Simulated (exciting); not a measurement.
# The N K edge of Ba₂NF from the Bethe–Salpeter equation

Ba₂NF, trigonal, space group R3̄m (No. 166); a = 4.022 Å and c = 20.025 Å. The absorbing N atom has six Ba at 2.77 Å as nearest neighbours. The N K edge comes from the Bethe–Salpeter equation on LDA bands in exciting, an all-electron program, with 57 empty bands on 3 × 3 × 3 k-points and a Lorentzian half width of 0.45 eV. The legend names which part of the interaction between the excited electron and the core hole is kept.

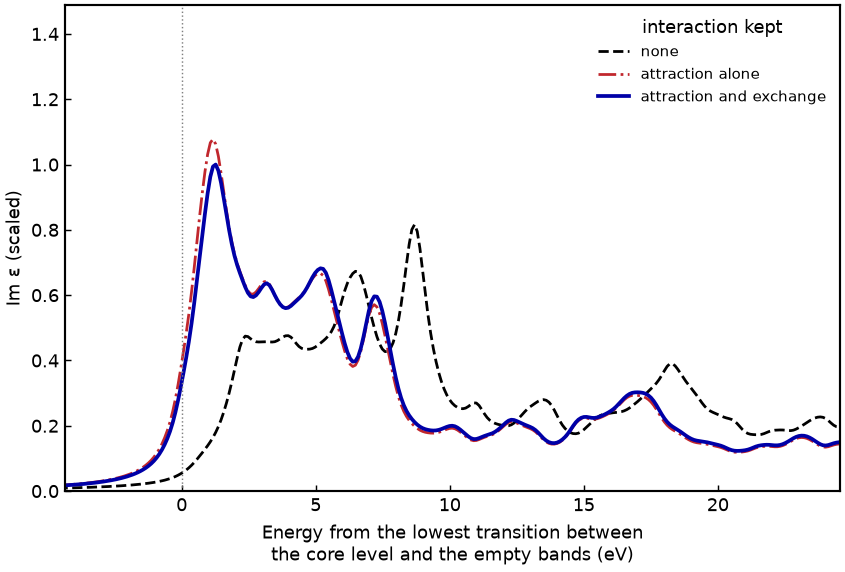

In the range drawn the curve without any interaction is highest at 8.7 eV, the one with the full interaction at 1.2 eV. Of the absorption drawn, the part below 3 eV rises from 11 to 29 %: the attraction between the electron and the hole moves weight down. The first bright line lies within 0.1 eV of the plot's zero. On 27 k-points such energies aren't converged. The exchange part pushes the other way: without it the part below 3 eV would be 32 %. Fine structure above the first lines is partly a ripple of the mesh. Whether Ba₂NF takes this structure at room conditions isn't tested here.

Values given without a source come from calculations.

Measured cost of this study's runs, whether or not they are used above (exciting, LDA, LAPW, Ba2NF, 4 atoms, k-mesh 3×3×3), on shared hosts:

| run | empty bands | hardware | runs | wall time |
| --- | --- | --- | --- | --- |
| SCF | – | 2 MPI ranks of Arm Neoverse V1 | 2 | 39 to 44 s each |
| core-level BSE | 57 | 2 MPI ranks of Arm Neoverse V1 | 1 | 32 min |
| independent-particle core spectrum, from stored matrix elements | 57 | 2 threads of Arm Neoverse V1 | 1 | 3 s |
| core-level BSE without exchange, from stored matrix elements | 57 | 2 threads of Arm Neoverse V1 | 1 | 27 s |

Each time is that of one step. Some steps read the files of earlier runs, which need not all be listed here.
